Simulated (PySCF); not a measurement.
# C2 (SMILES [C]#[C]): levels of theory compared

Wanted: a comparison of 6 runs (B2PLYP/6-31G, PBE0/6-31G, UPBE0/6-31G, UMP2/6-31G, NEVPT2(8,8)/6-31G, CISD/6-31G) of C2. Input form: a Python script.

The calculation is run with PySCF 2.14.0.

19 further runs of the same task are left out: 10 that didn't finish, 9 set aside as unsound or not needed.

## 1. The molecule

C2: 2 atoms, total charge 0, spin state singlet. As SMILES, `[C]#[C]`. The C1–C2 distance was set to 3.250 Å, away from the relaxed value.

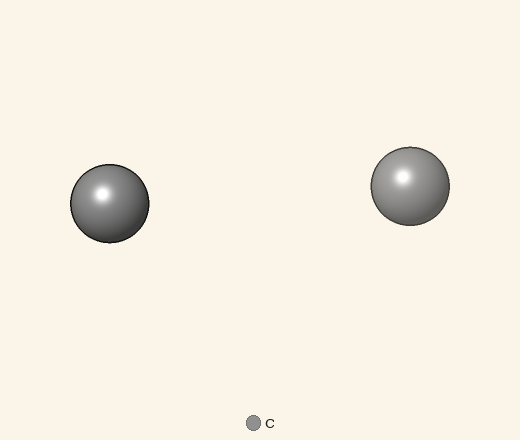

Viewed from a chosen angle; carbon grey.

## 2. The energy at B2PLYP/6-31G (run 1)

mol.xyz reads:

```xyz
2
C2
C      0.000000     0.000000    -2.089340
C      0.000000     0.000000     1.160760
```

input.py reads:

```python
from pyscf import gto, dft, mp

molecule = gto.M(
    atom='mol.xyz',
    basis='6-31g',
    charge=0,
    verbose=4,
    max_memory=1860,
)

calc0 = dft.RKS(molecule)
calc0.xc = '0.53*HF + 0.47*B88, 0.73*LYP'
calc0.grids.level = 5
calc0.conv_tol = 1e-10
calc0.kernel()
if not calc0.converged:
    calc0 = calc0.newton().run(calc0.mo_coeff, calc0.mo_occ)

pt = mp.MP2(calc0, frozen=2).run()
e_final = calc0.e_tot + 0.27 * pt.e_corr
print('PT2 part  %.8f' % (0.27 * pt.e_corr))
print('E = %.10f Eh' % e_final)
```

Launch:

```console
OMP_NUM_THREADS=1 python input.py
```

The program printed:

```text
PySCF version 2.14.0

[INPUT] num. atoms = 2
[INPUT] num. electrons = 12
[INPUT] charge = 0
[INPUT] spin (= nelec alpha-beta = 2S) = 0
[INPUT] symmetry False subgroup None
[INPUT] Mole.unit = angstrom
[INPUT] Symbol           X                Y                Z      unit          X                Y                Z       unit  Magmom
[INPUT]  1 C      0.000000000000   0.000000000000  -2.089340000000 AA    0.000000000000   0.000000000000  -3.948280381099 Bohr   0.0
[INPUT]  2 C      0.000000000000   0.000000000000   1.160760000000 AA    0.000000000000   0.000000000000   2.193518496350 Bohr   0.0

nuclear repulsion = 5.8614749063475
number of shells = 10
number of NR pGTOs = 44
number of NR cGTOs = 18
basis = 6-31g
ecp = {}

[... 34 lines left out ...]
WARN: HOMO -0.0959374125297967 == LUMO -0.0959374125297953
[... 16 lines left out ...]
converged SCF energy = -75.3646472283326
[... 1 line left out ...]
******** <class 'pyscf.mp.mp2.RMP2'> ********
nocc = 4, nmo = 16
frozen orbitals 2
E(RMP2) = -76.3066831416609  E_corr = -0.942035913328283
E(SCS-RMP2) = -76.2930977645826  E_corr = -0.928450536249949
E_corr(same-spin) = -0.233068338166143
E_corr(oppo-spin) = -0.70896757516214
PT2 part  -0.25434970
E = -75.6189969249 Eh
```

Wall time 1.5 s (1 thread of Arm Neoverse V1, shared host); peak memory 0.16 GiB.

## 3. A single-point energy at PBE0/6-31G (run 2)

start.xyz reads:

```xyz
2

C      0.000000     0.000000    -2.089340
C      0.000000     0.000000     1.160760
```

calc.py reads:

```python
from pyscf import gto, dft

molecule = gto.Mole()
molecule.atom = 'start.xyz'
molecule.verbose = 4
molecule.basis = '6-31g'
molecule.max_memory = 1860
molecule.build()

mf = dft.RKS(molecule)
mf.xc = 'pbe0'
mf.grids.level = 5
mf.conv_tol = 1e-10
mf.kernel()
if not mf.converged:
    mf = mf.newton().run(mf.mo_coeff, mf.mo_occ)

energy = mf.e_tot
print('E(%s) = %.9f' % ('PBE0', energy))
```

Launch:

```console
OMP_NUM_THREADS=1 python calc.py
```

The program printed:

```text
PySCF version 2.14.0

[INPUT] num. atoms = 2
[INPUT] num. electrons = 12
[INPUT] charge = 0
[INPUT] spin (= nelec alpha-beta = 2S) = 0
[INPUT] symmetry False subgroup None
[INPUT] Mole.unit = angstrom
[INPUT] Symbol           X                Y                Z      unit          X                Y                Z       unit  Magmom
[INPUT]  1 C      0.000000000000   0.000000000000  -2.089340000000 AA    0.000000000000   0.000000000000  -3.948280381099 Bohr   0.0
[INPUT]  2 C      0.000000000000   0.000000000000   1.160760000000 AA    0.000000000000   0.000000000000   2.193518496350 Bohr   0.0

nuclear repulsion = 5.8614749063475
number of shells = 10
number of NR pGTOs = 44
number of NR cGTOs = 18
basis = 6-31g
ecp = {}

******** <class 'pyscf.dft.rks.RKS'> ********
method = RKS
initial guess = minao
damping factor = 0
level_shift factor = 0
DIIS = <class 'pyscf.scf.diis.CDIIS'>
diis_start_cycle = 1
diis_space = 8
diis_damp = 0
SCF conv_tol = 1e-10
SCF conv_tol_grad = None
SCF max_cycles = 50
direct_scf = True
direct_scf_tol = 1e-13
XC library pyscf.dft.libxc version 7.0.0
    S. Lehtola, C. Steigemann, M. J.T. Oliveira, and M. A.L. Marques.,  SoftwareX 7, 1–5 (2018)
XC functionals = pbe0
radial grids:
    Treutler-Ahlrichs [JCP 102, 346 (1995); DOI:10.1063/1.469408] (M4) radial grids

becke partition: Becke, JCP 88, 2547 (1988); DOI:10.1063/1.454033
pruning grids: <function nwchem_prune>
grids dens level: 5
symmetrized grids: False
atomic radii adjust function: <function treutler_atomic_radii_adjust>
small_rho_cutoff = 0
Set gradient conv threshold to 1e-05
Initial guess from minao.
tot grids = 85960
init E= -75.3030892571325

WARN: HOMO -0.126860821092961 == LUMO -0.126860821092959

cycle= 1 E= -75.4384117185545  delta_E= -0.135  |g|= 0.146  |ddm|= 1.45
  HOMO = -0.224886601980374  LUMO = -0.177248428644206  gap/eV = 1.29630
cycle= 2 E= -75.4452567244524  delta_E= -0.00685  |g|= 0.0644  |ddm|= 0.322
  HOMO = -0.199624461572509  LUMO = -0.151132469631488  gap/eV = 1.31953
cycle= 3 E= -75.4468744439264  delta_E= -0.00162  |g|= 0.000412  |ddm|= 0.0985
  HOMO = -0.199702789797976  LUMO = -0.151177594966116  gap/eV = 1.32044
cycle= 4 E= -75.446874538383  delta_E= -9.45e-08  |g|= 5.36e-05  |ddm|= 0.000901
  HOMO = -0.199690574502493  LUMO = -0.151168243490155  gap/eV = 1.32036
cycle= 5 E= -75.4468745400377  delta_E= -1.65e-09  |g|= 8.32e-06  |ddm|= 8.5e-05
  HOMO = -0.19969195407207  LUMO = -0.151169698642582  gap/eV = 1.32036
cycle= 6 E= -75.4468745400759  delta_E= -3.82e-11  |g|= 5.43e-07  |ddm|= 1.44e-05
  HOMO = -0.199691959686647  LUMO = -0.151169698013715  gap/eV = 1.32036
Extra cycle  E= -75.4468745400431  delta_E= 3.28e-11  |g|= 1.02e-05  |ddm|= 7e-06
converged SCF energy = -75.4468745400431
E(PBE0) = -75.446874540
```

It took 1.3 s on 1 thread of Arm Neoverse V1, shared host; peak memory 0.16 GiB.

Runs 3 to 5 aren't shown in full; the table further down has their settings and results.

## 4. The energy at CISD/6-31G (run 6)

input.py reads:

```python
from pyscf import gto, scf, ci

system = gto.Mole()
system.atom = '''
C      0.000000     0.000000    -2.089340
C      0.000000     0.000000     1.160760
'''
system.verbose = 3
system.basis = '6-31g'
system.max_memory = 1860
system.build()

calc0 = scf.RHF(system)
calc0.conv_tol = 1e-10
calc0.kernel()
if not calc0.converged:
    calc0 = calc0.newton().run(calc0.mo_coeff, calc0.mo_occ)

cisd = ci.CISD(calc0, frozen=2)
cisd.kernel()
etot = cisd.e_tot
print(f'total energy: {etot:.8f} hartree')
```

Launch:

```console
OMP_NUM_THREADS=1 python input.py
```

The program printed:

```text
converged SCF energy = -74.9977061622578
E(RCISD) = -75.31597671338589  E_corr = -0.3182705511281223
total energy: -75.31597671 hartree
```

It took 0.93 s on 1 thread of Arm Neoverse V1, shared host; peak memory 0.1 GiB.

## 5. All runs side by side

```
run              level  frozen core orbitals  follow instability  energy (Eh)  dipole moment (D) of the reference  HOMO energy (eV)  LUMO energy (eV)  wall time
  1       B2PLYP/6-31G                     2                   –   -75.618997                                0.00             -5.87             -3.33      1.5 s
  2         PBE0/6-31G                     –                   –   -75.446875                                0.00             -5.43             -4.11      1.3 s
  3        UPBE0/6-31G                     –                 yes   -75.585710                                0.00             -7.25             -3.72       13 s
  4         UMP2/6-31G                     2                 yes   -75.403780                                0.20            -11.49              1.14      1.2 s
  5  NEVPT2(8,8)/6-31G                     –                   –   -75.411505                                0.00             -6.55             -1.94      3.6 s
  6         CISD/6-31G                     2                   –   -75.315977                                0.00             -6.55             -1.94     0.93 s
```

## 6. What came out

```
                                          quantity         value
                               run 6: total energy  -75.31598 Eh
       run 6: dipole moment (Hartree–Fock density)        0.00 D
        run 6: HOMO energy (Hartree–Fock orbitals)      -6.55 eV
        run 6: LUMO energy (Hartree–Fock orbitals)      -1.94 eV
      run 6: HOMO–LUMO gap (Hartree–Fock orbitals)       4.61 eV
run 6: correlation energy (2 core orbitals frozen)    -318.3 mEh
```

In words: Over runs 1, 2, 3 the HOMO–LUMO gap runs from 1.32 eV (PBE0/6-31G) to 3.53 eV (UPBE0/6-31G). Totals of different functionals can't be ranked against each other. In runs 1, 2, 6 a closed-shell determinant meets a far-stretched bond, which it describes badly. Spin contamination of the reference: run 4 ⟨S²⟩ = 2.00, run 3 ⟨S²⟩ = 1.98. Where it is this large, the reference is a mixture of spin states, and values that rest on it are in doubt. All runs together took 21 s, the longest 13 s.
